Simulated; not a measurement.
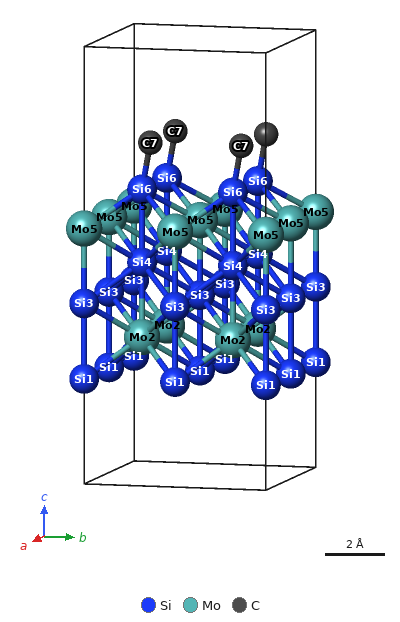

**Figure 1.** The input geometry (ball-and-stick view of the 2 × 2 repeat of the cell, with the vacuum cut short, seen slightly off an axis; atoms are numbered from 1 in the order of the input). An atom can appear more than once, as a periodic image. Near neighbours in the periodic cell (some may lie outside the picture): Si has 4 Mo at 2.62 Å and 1 Si at 2.60 Å; Mo has 9 Si at 2.56 to 2.63 Å; Si has 5 Mo at 2.56 to 2.63 Å and 5 Si at 2.52 to 2.60 Å; Si has 1 C at 1.76 Å, 4 Mo at 2.57 Å and 1 Si at 2.52 Å; C has 1 Si at 1.76 Å.

**Mo2Si4C: single-point calculation**

Mo2Si4C (slab, 7 atoms in the cell), computed with DFT PBE, scalar-relativistic, plane waves, PAW, PAW set soft_1, spin-polarised.

The structure derives from an entry of the Crystallography Open Database. Figures and captions count atoms from 1; the log counts them from 0 in places.

## The input
```yaml
crystal:
  lattice:
    - [3.2169717515, 0.0, 0.0]
    - [0.0, 3.2169717515, 0.0]
    - [0.0, 0.0, 23.3787970174]
  atoms:
    - { symbol: Si, position: [0.0, 0.0, 0.1710952021] }
    - { symbol: Mo, position: [0.5, 0.5, 0.2266291875] }
    - { symbol: Si, position: [0.0, 0.0, 0.2821631729] }
    - { symbol: Si, position: [0.5, 0.5, 0.3363088202] }
    - { symbol: Mo, position: [0.0, 0.0, 0.3923845043] }
    - { symbol: Si, position: [0.5, 0.5, 0.4439405933] }
    - { symbol: C, position: [0.625, 0.625, 0.5153728401], spin: 2.0 }
basis:
  ecutwfc: 420
kpoints:
  mp_grid: { grid: [8, 8, 1] }
hamiltonian:
  xc: pbe
  pseudopotentials: { kind: paw, paw: { folder: soft_1 } }
scf:
  occupations: { method: gaussian, width: 0.1 }
output:
  forces: true
  eigenvalues: true
  populations: true
magnetization:
  spin_polarized: true
efield:
  axis: 3
  dipole_correction: true
  ramp_width: 0.04
```

Launched with:
```bash
dft run input.yaml --threads 1 --pin off --max-ram 3072MiB --backend cpu --events-out ev --progress --plain --runs-dir out
```

## What the program printed
```
Engine: dft, x86_64-unknown-linux-gnu
Pseudopotentials: kind: paw
Pseudopotential: Si, paw, valence charge 4, recommended cutoff 420 eV (normal), [file]
Pseudopotential: Mo, paw, valence charge 14, recommended cutoff 420 eV (normal), [file]
Pseudopotential: C, paw, valence charge 4, recommended cutoff 420 eV (normal), [file]
Functional definition: PBE
  parameter kappa = 0.804
  parameter beta = 0.06672455060314922
  exchange = pbe_x(kappa = kappa, mu = beta*pi^2/3)
  correlation = pbe_c(beta = beta)
Crystal: 7 atoms, lattice volume = 241.945 Å³
Basis set: ecut = 420 eV, 4735 PW (Γ), exchange–correlation on 48×48×320 points (8 copies of the dense FFT grid, shifted against one another)
Bands: 32, of which v1, the nominal top of the filled ones, is band 24 counted from 1 (23 counted from 0)
Symmetry: 2 space group operations
k-points: 21 of 64 (time reversal used)
Non-local potential: Si, projectors of the file, l = 0: 2, l = 1: 2, l = 2: 1
Non-local potential: Mo, projectors of the file, l = 0: 3, l = 1: 2, l = 2: 2, l = 3: 1
Non-local potential: C, projectors of the file, l = 0: 2, l = 1: 2, l = 2: 1
PAW form: soft (Blöchl's): semilocal exchange-correlation on the pseudo side does not see the compensation charge
PAW one-centre angular grid: Si, 110 points (default); XC on 64 Gauss nodes
PAW one-centre angular grid: Mo, 590 points (default); XC on 64 Gauss nodes
PAW one-centre angular grid: C, 110 points (default); XC on 64 Gauss nodes
Initial density: superposition of atomic densities (neutral atoms: chi_scale 0, normalization atom)
Starting moments: Σ|m| = 2 μB on 1 of 7 sites
Initial wavefunctions: pseudopotential atomic-orbital guess
Functional: x = pbe(κ = 0.804, μ = 0.2195149727645171), c = pbe(β = 0.06672455060314922)
SCF iter   1: F=—  HF=-12703.669292 eV  |F-HF|=—  |Δ(HF+E_count)|=         —  Δρ=3.17e-2 (↑2.78e-2 ↓3.17e-2)  dr2=1.36e1  dr2_m=5.60e-1  M=0.524 μB ∫|m|=0.669 μB  β_m=0.41  ethr=3.10e-3  p=0.000 e·Å  D=6.78e-7 V/Å  ΔV_dip=-0.00 eV  dr2_dipole=1.92e0  V_vac-E_F(+/−)=6.75/6.75 eV  ⟨swp⟩=11.4  Hψ=9100  notcnv=0
Mixer restart at iter 1: flushing history
efield: sawtooth ramp at fractional position 0.8232 (placed from the atoms, in the widest stretch of the axis that holds none; the zero of the levels goes with the place), width 0.0400; the density the first Hamiltonian is built on has a dipole p = 0.000 e·Å; the dipole correction subtracts the counter field D = 6.78e-7 V/Å, which shifts the + side's vacuum level by -0.00 eV against the − side's; the planar-averaged density in the ramp window peaks in size at 1.8e-6 e/Å³
preconditioner: auto → LDOS  [metal: Δε(μ)=0.009 eV  Ē_g=7.051 eV  σ=0.100 eV  W_gap=0.05  n_scr=34 (ndim 8)  ℏωp=13.5 eV  f_vac=0.512  D(μ)=4.78/eV (n_scr^D=14)]
spin=Collinear: LDOS preconditioning applied to the charge; magnetization (m = ρ↑ − ρ↓) channel mixes plain (no charge-response kernel on spin).
SCF iter   2: F=—  HF=-12702.539983 eV  |F-HF|=—  |Δ(HF+E_count)|=    1.13e0  Δρ=2.05e-2 (↑1.90e-2 ↓2.05e-2)  dr2=6.12e0  dr2_m=3.27e-1  M=0.317 μB ∫|m|=0.461 μB  β_m=0.52  ethr=3.10e-3  p=-0.039 e·Å  D=-2.90e-2 V/Å  ΔV_dip=0.68 eV  dr2_dipole=1.49e0  V_vac-E_F(+/−)=6.85/6.18 eV  ⟨swp⟩=3.2  Hψ=2923  notcnv=0  defer=88
density mixer auto → msr1: a metal under ldos (density of states about μ 1.16 of a free-electron gas's, 34 screened modes)
SCF iter   3: F=—  HF=-12701.764417 eV  |F-HF|=—  |Δ(HF+E_count)|=   7.76e-1  Δρ=6.20e-3 (↑6.20e-3 ↓3.70e-3)  dr2=2.80e-1  dr2_m=2.49e-2  M=0.062 μB ∫|m|=0.138 μB  β_m=0.63  ethr=3.10e-3  p=-0.134 e·Å  D=-1.00e-1 V/Å  ΔV_dip=2.34 eV  dr2_dipole=4.80e-2  V_vac-E_F(+/−)=7.36/5.02 eV  ⟨swp⟩=3.9  Hψ=3217  notcnv=0  defer=88
SCF iter   4: F=—  HF=-12701.723331 eV  |F-HF|=—  |Δ(HF+E_count)|=   4.11e-2  Δρ=1.35e-3 (↑1.35e-3 ↓1.30e-3)  dr2=1.27e-2  dr2_m=1.63e-3  M=0.032 μB ∫|m|=0.075 μB  β_m=0.67  ethr=5.83e-4  p=-0.161 e·Å  D=-1.21e-1 V/Å  ΔV_dip=2.82 eV  dr2_dipole=3.47e-3  V_vac-E_F(+/−)=7.54/4.72 eV  ⟨swp⟩=2.6  Hψ=2289  notcnv=0  defer=84
SCF iter   5: F=—  HF=-12701.725750 eV  |F-HF|=—  |Δ(HF+E_count)|=   2.42e-3  Δρ=5.09e-4 (↑4.39e-4 ↓5.09e-4)  dr2=1.21e-3  dr2_m=1.90e-4  M=0.022 μB ∫|m|=0.047 μB  β_m=0.81  ethr=2.65e-5  p=-0.167 e·Å  D=-1.25e-1 V/Å  ΔV_dip=2.93 eV  dr2_dipole=1.47e-5  V_vac-E_F(+/−)=7.57/4.64 eV  ⟨swp⟩=2.2  Hψ=2119  notcnv=0  defer=84
SCF iter   6: F=—  HF=-12701.726348 eV  |F-HF|=—  |Δ(HF+E_count)|=   5.98e-4  Δρ=1.70e-4 (↑1.66e-4 ↓1.70e-4)  dr2=1.84e-4  dr2_m=3.84e-5  M=0.016 μB ∫|m|=0.031 μB  β_m=0.78  ethr=2.53e-6  p=-0.169 e·Å  D=-1.26e-1 V/Å  ΔV_dip=2.95 eV  dr2_dipole=3.04e-8  V_vac-E_F(+/−)=7.56/4.61 eV  ⟨swp⟩=2.8  Hψ=2480  notcnv=0  defer=84
SCF iter   7: F=—  HF=-12701.726399 eV  |F-HF|=—  |Δ(HF+E_count)|=   5.09e-5  Δρ=1.01e-4 (↑1.01e-4 ↓9.52e-5)  dr2=6.55e-5  dr2_m=1.77e-5  M=0.012 μB ∫|m|=0.024 μB  β_m=0.85  ethr=3.83e-7  p=-0.169 e·Å  D=-1.27e-1 V/Å  ΔV_dip=2.96 eV  dr2_dipole=1.76e-5  V_vac-E_F(+/−)=7.55/4.59 eV  ⟨swp⟩=2.5  Hψ=2367  notcnv=0  defer=84
SCF iter   8: F=—  HF=-12701.726430 eV  |F-HF|=—  |Δ(HF+E_count)|=   3.08e-5  Δρ=6.79e-5 (↑6.79e-5 ↓5.85e-5)  dr2=1.17e-5  dr2_m=7.99e-6  M=0.008 μB ∫|m|=0.017 μB  β_m=0.90  ethr=1.36e-7  p=-0.170 e·Å  D=-1.27e-1 V/Å  ΔV_dip=2.97 eV  dr2_dipole=1.35e-6  V_vac-E_F(+/−)=7.56/4.59 eV  ⟨swp⟩=2.7  Hψ=2513  notcnv=0  defer=84
SCF iter   9: F=—  HF=-12701.726443 eV  |F-HF|=—  |Δ(HF+E_count)|=   1.39e-5  Δρ=3.77e-5 (↑3.77e-5 ↓3.77e-5)  dr2=6.30e-6  dr2_m=2.73e-6  M=0.004 μB ∫|m|=0.011 μB  β_m=0.95  ethr=2.43e-8  p=-0.170 e·Å  D=-1.27e-1 V/Å  ΔV_dip=2.97 eV  dr2_dipole=1.02e-7  V_vac-E_F(+/−)=7.56/4.59 eV  ⟨swp⟩=3.0  Hψ=2676  notcnv=0  defer=84
SCF iter  10: F=—  HF=-12701.726448 eV  |F-HF|=—  |Δ(HF+E_count)|=   4.67e-6  Δρ=2.22e-5 (↑1.85e-5 ↓2.22e-5)  dr2=2.14e-6  dr2_m=6.93e-7  M=0.002 μB ∫|m|=0.008 μB  β_m=0.95  ethr=1.31e-8  p=-0.170 e·Å  D=-1.27e-1 V/Å  ΔV_dip=2.97 eV  dr2_dipole=6.60e-9  V_vac-E_F(+/−)=7.55/4.59 eV  ⟨swp⟩=3.0  Hψ=2730  notcnv=0  defer=84
SCF iter  11: F=—  HF=-12701.726450 eV  |F-HF|=—  |Δ(HF+E_count)|=   2.15e-6  Δρ=1.15e-5 (↑1.15e-5 ↓1.01e-5)  dr2=6.02e-7  dr2_m=2.04e-7  M=0.001 μB ∫|m|=0.005 μB  β_m=0.94  ethr=4.45e-9  p=-0.170 e·Å  D=-1.27e-1 V/Å  ΔV_dip=2.97 eV  dr2_dipole=8.38e-8  V_vac-E_F(+/−)=7.55/4.59 eV  ⟨swp⟩=3.0  Hψ=2820  notcnv=0  defer=84
SCF iter  12: F=—  HF=-12701.726451 eV  |F-HF|=—  |Δ(HF+E_count)|=   4.58e-7  Δρ=7.84e-6 (↑7.56e-6 ↓7.84e-6)  dr2=4.70e-8  dr2_m=1.26e-7  M=0.000 μB ∫|m|=0.004 μB  β_m=0.97  ethr=1.25e-9  p=-0.170 e·Å  D=-1.27e-1 V/Å  ΔV_dip=2.97 eV  dr2_dipole=8.07e-9  V_vac-E_F(+/−)=7.56/4.59 eV  ⟨swp⟩=2.5  Hψ=2280  notcnv=0  defer=84
SCF iter  13: F=—  HF=-12701.726451 eV  |F-HF|=—  |Δ(HF+E_count)|=   4.87e-7  Δρ=6.04e-6 (↑6.04e-6 ↓5.32e-6)  dr2=4.90e-8  dr2_m=6.55e-8  M=0.000 μB ∫|m|=0.003 μB  β_m=0.99  ethr=9.79e-11  p=-0.170 e·Å  D=-1.27e-1 V/Å  ΔV_dip=2.97 eV  dr2_dipole=3.54e-9  V_vac-E_F(+/−)=7.56/4.59 eV  ⟨swp⟩=4.0  Hψ=3467  notcnv=0  defer=84
SCF iter  14: F=—  HF=-12701.726451 eV  |F-HF|=—  |Δ(HF+E_count)|=   2.39e-7  Δρ=4.04e-6 (↑3.90e-6 ↓4.04e-6)  dr2=3.86e-8  dr2_m=3.19e-8  M=0.000 μB ∫|m|=0.002 μB  β_m=0.99  ethr=9.79e-11  p=-0.170 e·Å  D=-1.27e-1 V/Å  ΔV_dip=2.97 eV  dr2_dipole=4.70e-9  V_vac-E_F(+/−)=7.56/4.59 eV  ⟨swp⟩=3.1  Hψ=2937  notcnv=0  defer=84
SCF iter  15: F=—  HF=-12701.726452 eV  |F-HF|=—  |Δ(HF+E_count)|=   1.73e-7  Δρ=2.23e-6 (↑1.72e-6 ↓2.23e-6)  dr2=1.87e-8  dr2_m=6.09e-9  M=0.000 μB ∫|m|=0.001 μB  β_m=0.90  ethr=8.04e-11  p=-0.170 e·Å  D=-1.27e-1 V/Å  ΔV_dip=2.97 eV  dr2_dipole=2.19e-14  V_vac-E_F(+/−)=7.56/4.59 eV  ⟨swp⟩=3.3  Hψ=2957  notcnv=0  defer=84
SCF iter  16: F=—  HF=-12701.726452 eV  |F-HF|=—  |Δ(HF+E_count)|=   3.55e-8  Δρ=8.62e-7 (↑8.62e-7 ↓6.98e-7)  dr2=5.26e-9  dr2_m=8.70e-10  M=0.000 μB ∫|m|=0.000 μB  β_m=0.81  ethr=3.89e-11  p=-0.170 e·Å  D=-1.27e-1 V/Å  ΔV_dip=2.97 eV  dr2_dipole=2.94e-10  V_vac-E_F(+/−)=7.56/4.59 eV  ⟨swp⟩=3.1  Hψ=2928  notcnv=0  defer=84
SCF iter  17: F=—  HF=-12701.726452 eV  |F-HF|=—  |Δ(HF+E_count)|=   6.29e-9  Δρ=4.25e-7 (↑4.25e-7 ↓3.98e-7)  dr2=1.65e-10  dr2_m=3.52e-10  M=0.000 μB ∫|m|=0.000 μB  β_m=0.90  ethr=1.10e-11  p=-0.170 e·Å  D=-1.27e-1 V/Å  ΔV_dip=2.97 eV  dr2_dipole=5.62e-12  V_vac-E_F(+/−)=7.56/4.59 eV  ⟨swp⟩=3.1  Hψ=2895  notcnv=0  defer=84
SCF iter  18: F=—  HF=-12701.726452 eV  |F-HF|=—  |Δ(HF+E_count)|=  8.89e-10  Δρ=2.25e-7 (↑1.83e-7 ↓2.25e-7)  dr2=4.60e-10  dr2_m=6.89e-11  M=0.000 μB ∫|m|=0.000 μB  β_m=0.93  ethr=1.00e-12  p=-0.170 e·Å  D=-1.27e-1 V/Å  ΔV_dip=2.97 eV  dr2_dipole=1.36e-10  V_vac-E_F(+/−)=7.56/4.59 eV  ⟨swp⟩=13.6  Hψ=6941  notcnv=0
SCF iter  19: F=-12701.726452 eV  HF=-12701.726452 eV  |F-HF|=5.09e-11  |Δ(HF+E_count)|=  3.67e-10  Δρ=8.45e-8 (↑8.45e-8 ↓6.24e-8)  dr2=3.50e-11  dr2_m=8.91e-12  M=0.000 μB ∫|m|=0.000 μB  ethr=1.00e-12  p=-0.170 e·Å  D=-1.27e-1 V/Å  ΔV_dip=2.97 eV  dr2_dipole=2.09e-13  V_vac-E_F(+/−)=7.56/4.59 eV  ⟨swp⟩=2.9  Hψ=2533  notcnv=0
SCF 1 converged in 19 iterations: F = -12701.726452 eV  dr2 = 3.50e-11
  greatest PAW one-centre occupation: 0.999 electrons in one spin orbital (limit 2), on the Mo atom at site 4 (counted from 0), in its partial waves of l = 0
```

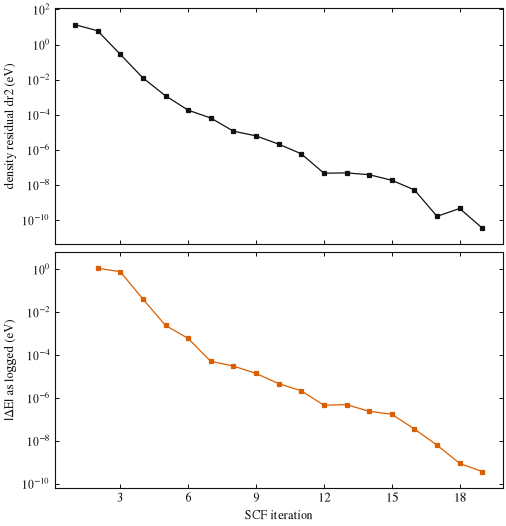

**Figure 2.** Convergence of the self-consistent field: density residual dr2 and size of the energy change against the SCF iteration. The residual comes down, with one marked jump up, by a factor of about 3, at step 18.

```
WARN: the starting moments were not kept: the SCF closed with an absolute magnetisation of 1.6e-5 μB, where they sum to 2 μB in size (1 site). That is at most 0.1 of that sum. Measured as dr2_m measures the in/out step, that magnetisation stands 4.2e-11 eV from none, at or under the dr2_threshold of 1.0e-7 eV: it is no larger than a step whose dr2_m would equal this threshold. The system may hold no moment; this SCF shows only that its start led to no more than that. To try another start: raise the starting moments (crystal.atoms[].spin, magnetization.per_species, magnetization.initial_magnetization, or on a non-collinear deck that types none of these the spinor_matrix: blocks that start its atoms; where the total moment is fixed, keep their sum and leave initial_magnetization as it is; typed ones take the place of any that the run laid by itself, positive ones on a crystal's lanthanoids without a Hubbard term where scf.initial_density.shell_occupations: [] is typed) or, if the notice of its spin-set hold's release reads "site moments contracting" or "site moments show no strong build", lengthen the hold (scf.mixing.spin_hold: { on: { confirm: 4 } }). Each may lead to a state that holds a moment. A second SCF, from the converged charge density, with the starting moments and any scf.initial_density.shell_occupations laid on it anew, would have followed, and was not run: the deck does not ask for one (magnetization.retry_lost_moments is false, the default). To let it run, set magnetization.retry_lost_moments: true and run the deck again, where that key's refused combinations let it; where memory then withholds it, that run's warning says so.
SCF converged after 19 iterations
Magnetization: 0.0000 μB (24.0000 up, 24.0000 down)
Absolute magnetization: 0.0000 μB (∫|ρ↑−ρ↓|, with the PAW one-centre terms)
Spin contamination: 0.0000 ħ² per cell (⟨S²⟩ above its minimum at these occupations)
Per-site moments (μB) at R_I (Å): [(4.591777551051755e-7, 1.07111216209293), (2.2982612124811096e-6, 1.057723371307469), (-2.030723895409539e-7, 1.062947380187623), (6.664169345169389e-9, 1.037974317570198), (-7.915047176778524e-7, 1.0619170045849444), (-3.895608744878537e-8, 0.7277210085424592), (3.928135784939657e-6, 0.7277210085424592)]
Free energy (F): -12701.726452 eV
Harris-Foulkes:  -12701.726452 eV  (|F-HF|=5.09e-11)
Internal energy: -12701.707418 eV  (E = F + TS)
E sigma→0 (E₀):  -12701.716935 eV
Entropy (-TS):   -0.019033 eV (-2.719 meV/atom)
Fermi energy:    1.665074 eV
Dipole field:    D = -0.126861 V/Å  (p = -0.169623 e·Å, saw-weighted, corrected)
Work function:   Φ+ = 7.5551 eV   Φ− = 4.5893 eV
Levels:          The Fermi level and band energies are counted from a zero that moves with the ramp; work functions are not
--- Per-component energies (eV) ---
  E_band       = -715.155326
  E_kinetic    = 1090.590710
  E_local      = -34553.350237  (includes V_loc(G=0)·N_el)
  E_nonlocal   = 414.704705
  E_hartree    = 16677.961407
  E_xc         = -625.391628
  E_vxc        = -688.408709  (∫ρ·V_xc dr)
  E_paw        = -8568.753692  (= ΣΔE_a)
  E_vpaw       = -332.223521  (= ΣTr[D̂ρ^β])
  E_aug_tail   = 0.000272  (compensation charges beyond the density's cutoff)
  E_efield     = 0.010759  (sawtooth field / dipole correction)
  E_vefield    = -2.391269  (∫n·V_field dr)
  E_ewald      = 12862.520285
  E_smearing   = -0.019033  (= −TS)
  E_closure    = -0.000000  (closes the sum)
  Σ components = -12701.726452   (vs F -12701.726452, Δ=0.00e0)
--- Forces (eV/Å), atoms counted from 1 ---
  atom   1  Si    -0.00446381    -0.00446381     0.57496479
  atom   2  Mo     0.01926976     0.01926976    -0.29990077
  atom   3  Si     0.01774974     0.01774974    -0.35898555
  atom   4  Si    -0.04152034    -0.04152034    -0.12605816
  atom   5  Mo     0.11523290     0.11523290    -0.37870361
  atom   6  Si    -0.68513170    -0.68513170    -0.81321140
  atom   7  C      0.57886804     0.57886804     1.40188550
  max |Σ_I F_I| component: 9.20e-6 eV/Å
--- Band table (eV; the first three rows and the last of 42) ---
  k-point 0 ↑: bands = ["-58.8000", "-58.7954", "-32.9445", "-32.9210", "-32.8801", "-32.8788", "-32.8635", "-32.8628", "-11.0485", "-9.9400", "-8.2648", "-6.6078", "-3.7989", "-1.8817", "-1.4467", "-1.1475", "-0.3225", "-0.3120", "0.0739", "0.9499", "1.0569", "1.4858", "2.2123", "2.3226", "2.3547", "2.3995", "2.7679", "3.4059", "3.5299", "4.9058", "4.9305", "5.7985"]
  k-point 1 ↑: bands = ["-58.7975", "-58.7929", "-32.9401", "-32.9242", "-32.9087", "-32.8989", "-32.8758", "-32.8597", "-10.8251", "-9.8032", "-8.0558", "-6.4447", "-3.7610", "-2.0583", "-1.6884", "-1.1816", "-0.5949", "-0.2054", "-0.0627", "0.6434", "0.9747", "1.2314", "1.4024", "1.6048", "2.4137", "2.7642", "2.8439", "3.3724", "4.0684", "4.2253", "5.6764", "5.9317"]
  k-point 2 ↑: bands = ["-58.7915", "-58.7868", "-33.0058", "-32.9846", "-32.9287", "-32.9051", "-32.8671", "-32.8513", "-10.1859", "-9.4430", "-7.4613", "-6.0190", "-4.2404", "-2.7930", "-1.8613", "-1.6496", "-0.8598", "-0.1904", "-0.1078", "0.0754", "0.3443", "0.7189", "0.8275", "1.4589", "2.4642", "2.8090", "2.9765", "3.3548", "3.5601", "4.9622", "5.2419", "6.3283"]
  k-point 20 ↓: bands = ["-58.7666", "-58.7615", "-33.0893", "-33.0868", "-33.0666", "-33.0659", "-32.8872", "-32.8632", "-8.4052", "-6.9453", "-6.7543", "-4.4360", "-4.4331", "-3.2705", "-3.0577", "-2.1663", "-2.0288", "-1.6004", "-1.5801", "-0.1069", "0.0179", "0.1011", "0.2708", "1.6551", "1.7221", "2.4850", "3.1644", "4.1658", "4.2106", "4.7871", "5.7824", "5.8056"]
--- Löwdin populations: 7 sites ---
  site symbol       q [e]    m [muB]
     0     Si      3.9477     0.0000
     1     Mo     14.0115     0.0000
     2     Si      3.8348    -0.0000
     3     Si      3.8265     0.0000
     4     Mo     14.0422    -0.0000
     5     Si      3.6656    -0.0000
     6      C      4.1867     0.0000
  spilling = 0.010103 (of n_electrons = 48.000000)
```

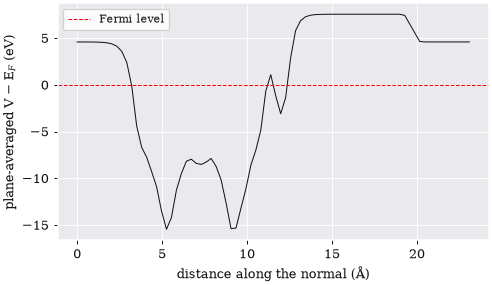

**Figure 3.** Plane average of the electrostatic potential energy of an electron across the cell, from the Fermi level. The vacuum level lies 7.56 eV above the Fermi level on the upper side and 4.59 eV on the lower.

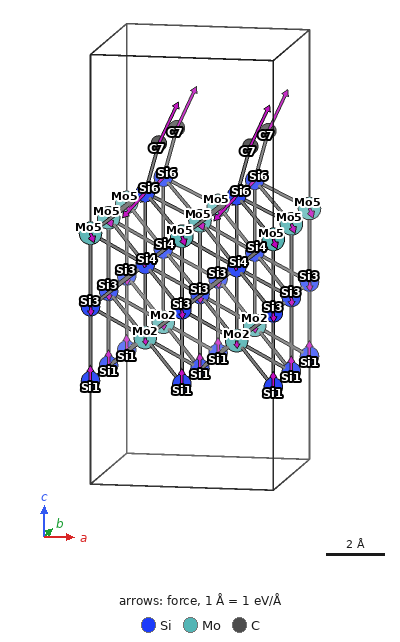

**Figure 4.** Forces on the atoms as pink arrows (ball-and-stick view of the 2 × 2 repeat of the cell, with the vacuum cut short, seen slightly off an axis; atoms are numbered from 1 in the order of the input). The largest act on C7 (1.62 eV/Å); Si6 (1.26 eV/Å); Si1 (0.57 eV/Å). The geometry is not a stationary point of this energy.

## Summary

```json
{"quantity": "outcome", "value": "converged"}
{"quantity": "electrons treated", "value": "48"}
{"quantity": "free energy", "value": "−12701.7265 eV"}
{"quantity": "work function, top face", "value": "7.56 eV"}
{"quantity": "work function, bottom face", "value": "4.59 eV"}
{"quantity": "Fermi energy", "value": "1.665 eV"}
{"quantity": "gap on the k-point mesh", "value": "none (metallic)"}
{"quantity": "net moment of the cell", "value": "0.00 μB"}
{"quantity": "integrated absolute moment", "value": "0.00 μB"}
{"quantity": "work function (upper face)", "value": "7.56 eV"}
{"quantity": "largest force (length of the vector)", "value": "1.623 eV/Å"}
{"quantity": "hardware", "value": "1 thread of Intel Xeon @ 2.50GHz (Skylake/Cascade Lake), 32 GiB of memory available, shared host"}
{"quantity": "wall time", "value": "61 s"}
{"quantity": "peak memory", "value": "0.63 GiB"}
```

## Remarks

The program warns: some starting moments were not kept.
